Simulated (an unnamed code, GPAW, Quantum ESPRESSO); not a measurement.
# Bands by layer and vacuum level of monolayer Al2O3

Aim: the bands that angle-resolved photoemission would see on monolayer Al2O3, and the vacuum level.

Program: unnamed code, Quantum ESPRESSO 7.5 and GPAW 26.7.0. Level of theory: DFT, LDA, plane-wave PAW, default files, scalar-relativistic, in the first sound run; inputs show where later runs differ. Results are calculated unless marked as measured.

## (1) Starting point

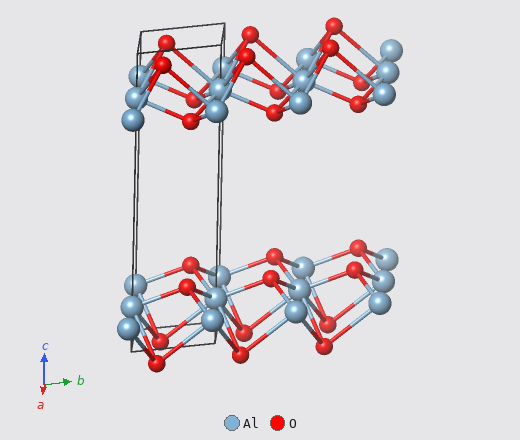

The starting structure, seen slightly off an axis (aluminium light blue, oxygen red). 2×3×1 cells are drawn. Some periodic images of atoms are drawn too.

## (2) The crystal that the slab is cut from

The crystal itself, as given and without relaxation, is the reference for what the surface changes.

input.yaml reads:

```yaml
crystal:
  lattice:
    - [2.8843249483, 0.0, 0.0]
    - [-1.4421624742, 2.497898678, 0.0]
    - [0.0, 0.0, 9.33675446]
  atoms:
    - { symbol: Al, position: [0.0, 0.0, 0.85000767] }
    - { symbol: Al, position: [0.0, 0.0, 0.14999233] }
    - { symbol: O, position: [0.3333333333, 0.6666666667, 0.77768308] }
    - { symbol: O, position: [0.6666666667, 0.3333333333, 0.0] }
    - { symbol: O, position: [0.3333333333, 0.6666666667, 0.22231692] }
kpoints:
  mp_grid: { grid: [12, 12, 4] }
scf:
  occupations: { method: fermi_dirac, width: 0.02 }
  n_extra_bands: 12
hamiltonian:
  xc: lda
  pseudopotentials: { kind: paw }
output:
  forces: true
  stress: true
  efg: { contact_densities: true }
  dos:
    projected: true
    de: 0.05
    e_range: [-30, 12]
    nscf_kmesh: { grid: [18, 18, 4] }
```

The run is started by

```
> dft run input.yaml --threads 4 --pin off --max-ram 12288MiB --backend cpu --events-out ev --progress --plain --runs-dir out
```

Numbers of over 12 decimals in the logs are rounded to 6 here.

The program printed:

```text
scf.n_extra_bands = 12 over 12 filled bands (N_el = 24.0): the run solves 24 bands
Engine: dft, aarch64-unknown-linux-gnu
Pseudopotentials: kind: paw
Pseudopotential: Al, paw, valence charge 3, recommended cutoff 420 eV (normal), Al.paw
Pseudopotential: O, paw, valence charge 6, recommended cutoff 420 eV (normal), O.paw
Functional definition: SPW92
  exchange = slater_x
  correlation = pw_c
Crystal: 5 atoms, lattice volume = 67.269 Å³
Basis set: ecut = 420 eV, 1315 PW (Γ)
Bands: 24, of which v1, the nominal top of the filled ones, is band 12 counted from 1 (11 counted from 0)
Symmetry: 12 space group operations
Space group: P-6m2 (ITA 187), of the structure as read, at distance tolerance 4.1e-5 Å
k-points: 57 of 576 (time reversal used)
Non-local potential: Al, projectors of the file, l = 0: 2, l = 1: 2, l = 2: 1
Non-local potential: O, projectors of the file, l = 0: 2, l = 1: 2, l = 2: 1
PAW form: soft (Blöchl's): semilocal exchange-correlation on the pseudo side does not see the compensation charge
PAW frozen core: Al, regenerated for the run's functional, and the local potential with it (the file was generated under x = pbe(κ = 0.804, μ = 0.219515), c = pbe(β = 0.066725))
PAW frozen core: O, regenerated for the run's functional, and the local potential with it (the file was generated under x = pbe(κ = 0.804, μ = 0.219515), c = pbe(β = 0.066725))
PAW one-centre angular grid: Al, 110 points (default); XC on 64 Gauss nodes
PAW one-centre angular grid: O, 110 points (default); XC on 64 Gauss nodes
Initial density: superposition of atomic densities (neutral atoms: chi_scale 0, normalization atom), corrected by the library's trained network
Initial wavefunctions: pseudopotential atomic-orbital guess
Functional: x = slater, c = lda
SCF iter   1: F=—  HF=-2698.519053 eV  |F-HF|=—  |Δ(HF+E_count)|=         —  Δρ=1.32e-2  dr2=1.11e-1  ethr=1.77e-3  ⟨swp⟩=7.7  Hψ=9107  notcnv=0  defer=54
preconditioner: auto → none  [insulator: Δε(μ)=4.684 eV  Ē_g=18.426 eV  σ=0.020 eV  W_gap=1.00  n_scr=6 (ndim 8)  ℏωp=22.2 eV  f_vac=0.285  D(μ)=0.00/eV (n_scr^D=0)  ε∞_Penn≈2.4]
SCF iter   2: F=—  HF=-2698.493720 eV  |F-HF|=—  |Δ(HF+E_count)|=   2.53e-2  Δρ=7.31e-3  dr2=2.16e-2  ethr=4.63e-4  ⟨swp⟩=3.5  Hψ=2916  notcnv=0  defer=313
SCF iter   3: F=—  HF=-2698.488046 eV  |F-HF|=—  |Δ(HF+E_count)|=   5.67e-3  Δρ=1.53e-3  dr2=1.04e-3  ethr=9.02e-5  ⟨swp⟩=3.2  Hψ=2262  notcnv=0  defer=313
SCF iter   4: F=—  HF=-2698.489007 eV  |F-HF|=—  |Δ(HF+E_count)|=   9.61e-4  Δρ=8.99e-4  dr2=4.72e-4  ethr=4.35e-6  ⟨swp⟩=3.8  Hψ=2589  notcnv=0  defer=313
SCF iter   5: F=—  HF=-2698.489079 eV  |F-HF|=—  |Δ(HF+E_count)|=   7.18e-5  Δρ=1.42e-4  dr2=8.93e-6  ethr=1.96e-6  ⟨swp⟩=3.4  Hψ=2059  notcnv=0  defer=313
SCF iter   6: F=—  HF=-2698.489086 eV  |F-HF|=—  |Δ(HF+E_count)|=   7.17e-6  Δρ=4.33e-5  dr2=7.77e-7  ethr=3.72e-8  ⟨swp⟩=2.4  Hψ=2059  notcnv=0  defer=313
SCF iter   7: F=-2698.489088 eV  HF=-2698.489088 eV  |F-HF|=1.37e-8  |Δ(HF+E_count)|=   1.37e-6  Δρ=1.46e-5  dr2=6.86e-8  ethr=4.17e-10  ⟨swp⟩=12.7  Hψ=8766  notcnv=0
SCF 1 converged in 7 iterations: F = -2698.489088 eV  dr2 = 6.86e-8
  greatest PAW one-centre occupation: 0.856 electrons in one spin orbital (limit 2), on the O atom at site 2 (counted from 0), in its partial waves of l = 0
NSCF: frozen V_eff on 111 k-points
SCF converged after 7 iterations
Free energy (F): -2698.489088 eV
Harris-Foulkes:  -2698.489088 eV  (|F-HF|=1.37e-8)
Internal energy: -2698.489088 eV  (E = F + TS)
E sigma→0 (E₀):  -2698.489088 eV
Fermi energy:    3.977219 eV
--- Per-component energies (eV) ---
  E_band       = -108.035863
  E_kinetic    = 581.538899
  E_local      = -2593.714122  (includes V_loc(G=0)·N_el)
  E_nonlocal   = 169.255571
  E_hartree    = 1098.850537
  E_xc         = -299.746051
  E_vxc        = -343.014264  (∫ρ·V_xc dr)
  E_paw        = -1329.239718  (= ΣΔE_a)
  E_vpaw       = -119.819595  (= ΣTr[D̂ρ^β])
  E_aug_tail   = 0.007677  (compensation charges beyond the density's cutoff)
  E_ewald      = -325.844076
  E_core_change = 0.402198  (= ΣΔE_core)
  E_smearing   = -0.000000  (= −TS)
  E_closure    = -0.000000  (closes the sum)
  Σ components = -2698.489088   (vs F -2698.489088, Δ=0.00e0)
--- Forces (eV/Å), atoms counted from 1 ---
  atom   1  Al    -0.00000000    -0.00000000    -0.02388567
  atom   2  Al    -0.00000000    -0.00000000     0.02388567
  atom   3  O      0.00000000     0.00000000     0.52492652
  atom   4  O     -0.00000000    -0.00000000     0.00000000
  atom   5  O      0.00000000     0.00000000    -0.52492652
  max |Σ_I F_I| component: 2.22e-16 eV/Å
--- Stress (GPa, compression-positive) ---
       -7.922118       0.000000       0.000000
       -0.000000      -7.922118       0.000000
        0.000000       0.000000      -5.074651
  P = ⅓ Tr σ = -6.9730 GPa (-69.730 kbar)
--- PAW observables at the nuclei: V_zz in 10²¹ V/m², potentials from the cell's mean, atoms counted from 1 ---
  atom   1  Al V_zz =    +3.530816   η = 0.0000   by run symmetry: allowed
            electrostatic potential = -1225.234433 V   contact ρ = 9979.366621 e/Å³
  atom   2  Al V_zz =    +3.530816   η = 0.0000   by run symmetry: allowed
            electrostatic potential = -1225.234433 V   contact ρ = 9979.366621 e/Å³
  atom   3  O  V_zz =    -4.524814   η = 0.0000   by run symmetry: allowed
            electrostatic potential = -618.921573 V   contact ρ = 2122.494408 e/Å³
  atom   4  O  V_zz =    -0.872718   η = 0.0000   by run symmetry: allowed
            electrostatic potential = -618.021342 V   contact ρ = 2124.529924 e/Å³
  atom   5  O  V_zz =    -4.524814   η = 0.0000   by run symmetry: allowed
            electrostatic potential = -618.921573 V   contact ρ = 2122.494408 e/Å³
--- Band table (eV; the first three rows and the last of 57) ---
  k-point 0: bands = [... 8 lower, 0.2988, 1.0470, 1.0470, 1.3124, 6.3213, 8.9483, 9.2337, 10.7255, ... 8 higher]
  k-point 1: bands = [... 8 lower, 0.2985, 1.0470, 1.0470, 1.2899, 6.3834, 8.7006, 9.3501, 10.8813, ... 8 higher]
  k-point 2: bands = [... 8 lower, 0.2984, 1.0468, 1.0468, 1.2657, 6.4503, 8.5212, 9.4001, 11.0377, ... 8 higher]
  k-point 56: bands = [... 8 lower, -1.2775, 0.2545, 0.4560, 1.5421, 10.8676, 11.0372, 12.1053, 13.7782, ... 8 higher]
```

It took 6.7 s on 4 threads of Arm Neoverse V1, shared host; peak memory 0.41 GiB.

This step gave:

- free energy: -2698.4891 eV
- Fermi energy: 3.977 eV
- symmetry operations: 12
- pressure: -6.973 GPa
- gap on the k-mesh: 4.764 eV
- zero of energy: valence-band maximum
- share of occupied states in no projected shell: 0.0087 of the occupied states in the window

The DOS has structure finer than the step of the table below, so its rows give means over 2.5 eV, whole bins alone (the curve runs from -19.9 to 14.4 eV). Peaks (eV: height): total -15.90: 11.5, -2.80: 7.10, -1.90: 6.02, -0.70: 6.89; O 2p -2.80: 5.91, -1.90: 5.44, -0.70: 6.60, -0.10: 4.38; Al 3p 9.30: 1.52, 10.40: 1.43, 12.60: 1.73, 13.00: 1.64; Al 3s -5.50: 0.670, 9.30: 1.59, 10.40: 0.938, 12.60: 0.608; O 2s -16.30: 3.65, -15.90: 10.2.

Table of DOS by E, zero at the valence-band maximum; means over each step; values in states/eV/cell:

| E (eV) | total | O 2p | Al 3p | Al 3s | O 2s |
| --- | --- | --- | --- | --- | --- |
| -17.5 | 1.44 | 0.0203 | 0.317 | 0.113 | 0.985 |
| -15.0 | 0.961 | 0.00406 | 0.113 | 0.0126 | 0.828 |
| -12.5 | 0 | 0 | 0 | 0 | 0 |
| -10.0 | 0 | 0 | 0 | 0 | 0 |
| -7.5 | 0 | 0 | 0 | 0 | 0 |
| -5.0 | 1.99 | 1.45 | 0.242 | 0.208 | 0.0800 |
| -2.5 | 3.17 | 2.74 | 0.272 | 0.0613 | 0.0555 |
| 0.0 | 2.04 | 1.96 | 0.0296 | 0.00474 | 0.0133 |
| 2.5 | 0 | 0 | 0 | 0 | 0 |
| 5.0 | 0.0885 | 0.0149 | 0.0118 | 0.0303 | 0.0249 |
| 7.5 | 0.969 | 0.173 | 0.359 | 0.202 | 0.141 |
| 10.0 | 2.13 | 0.210 | 0.829 | 0.490 | 0.154 |
| 12.5 | 2.92 | 0.293 | 1.02 | 0.296 | 0.0628 |

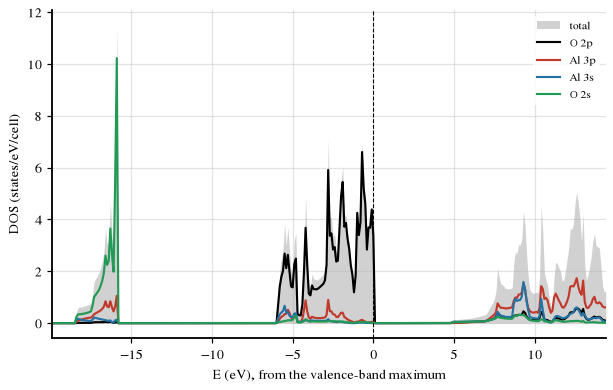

DOS against E.

Simulated valence spectra by photon energy, shown to 13 eV, since a deeper line would dwarf them at some energies; the 100 % can be that line's tail at the edge; this run's widths, added to any smearing of the DOS itself: Gaussian 0.35 eV, Lorentzian 0.2 eV plus 0.08 an eV of depth. Table of intensity by binding energy, zero at the valence-band maximum; values in % of the maximum within 13 eV:

| binding energy (eV) | 21.2 eV | 40.8 eV | 1486.7 eV | 9251.7 eV |
| --- | --- | --- | --- | --- |
| 0 | 55.6 | 55.6 | 53.2 | 15.9 |
| 2 | 84.5 | 84.9 | 99.9 | 46.2 |
| 4 | 38.1 | 38.8 | 75.0 | 59.6 |
| 6 | 17.3 | 17.7 | 45.7 | 48.3 |
| 8 | 1.44 | 1.58 | 8.33 | 8.75 |
| 10 | 0.580 | 0.778 | 10.2 | 11.1 |
| 12 | - | 0.723 | 19.7 | 21.8 |

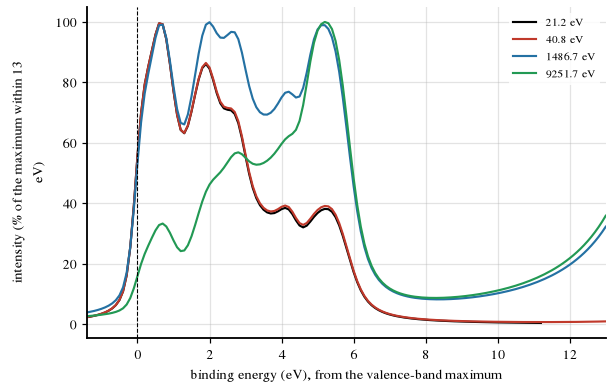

Intensity against binding energy.

Maxima picked by a test of local sharpness, so broad peaks and shoulders can be missing; peaks within 0.45 eV of a curve's cut are left out. Valence peaks, by row:

| photon energy (eV) | binding energy (eV) | height (% of the maximum within 13 eV) | main shell | its share (%) |
| --- | --- | --- | --- | --- |
| 21.2 | 5.225 | 38.18 | O 2p | 98.64 |
| 21.2 | 4.125 | 38.46 | O 2p | 99.15 |
| 21.2 | 1.875 | 86.07 | O 2p | 99.76 |
| 21.2 | 0.6246 | 100 | O 2p | 99.93 |
| 40.8 | 16.27 | 10.3 | O 2s | 88.71 |
| 40.8 | 5.225 | 39.14 | O 2p | 95.9 |
| 40.8 | 4.125 | 39.25 | O 2p | 96.84 |
| 40.8 | 1.875 | 86.42 | O 2p | 99.03 |
| 40.8 | 0.6246 | 100 | O 2p | 99.59 |
| 1487 | 16.22 | 490.4 | O 2s | 97.56 |
| 1487 | 5.125 | 99.04 | O 2s | 34.34 |
| 1487 | 4.175 | 76.97 | O 2p | 41.29 |
| 1487 | 2.625 | 96.84 | O 2p | 60.86 |
| 1487 | 1.975 | 100 | O 2p | 71.31 |
| 1487 | 0.6746 | 99.59 | O 2p | 84.04 |
| 9252 | 16.22 | 546.4 | O 2s | 97.29 |
| 9252 | 5.225 | 100 | Al 3s | 57.93 |
| 9252 | 2.775 | 56.87 | O 2s | 45.55 |
| 9252 | 0.6746 | 33.34 | O 2p | 45.44 |

Recipe: projected DOS times atomic cross section and asymmetry factor (unpolarised light, 60° from the beam), occupied states only, Fermi edge at 300 K, a Lorentzian width of 0.2 eV growing by 0.08 eV per eV of binding energy, and a resolution of 0.35 eV. Curves are cut 10 eV under the photon energy, above any shell that the free atom's threshold puts out of reach, or at the lower edge of the window: 11.2 eV at 21.2 eV, 19.9 eV at 40.8 eV, 19.9 eV at 1486.7 eV and 19.9 eV at 9251.7 eV. Matrix elements of the solid and inelastic losses aren't modelled, nor non-dipole terms, which matter above 3 keV.

How the area divides among the shells (%):

| shell | 21.2 eV | 40.8 eV | 1486.7 eV | 9251.7 eV |
| --- | --- | --- | --- | --- |
| Al 3s | 0.3 | 0.6 | 5.9 | 10.7 |
| Al 3p | 0.2 | 0.9 | 1.5 | 0.5 |
| O 2s | 0.0 | 7.4 | 77.3 | 86.1 |
| O 2p | 99.5 | 91.1 | 15.3 | 2.8 |

(Part 1 of 9 ends here.)

[Logs are printed without paths, hosts, clocks, repeated set-up lines and the standing remarks that a program may print on its own settings, such as how far it seeks lower states.]

[Hosts, paths, dates, database ids (printed as entryN), source tags and the programs' standing remarks are cut or masked in the printed files.]

[Maps of the electrostatic potential energy from the unnamed code leave out the sawtooth potential of an applied field or a dipole correction, so their vacuum need not be flat; work functions include it.]
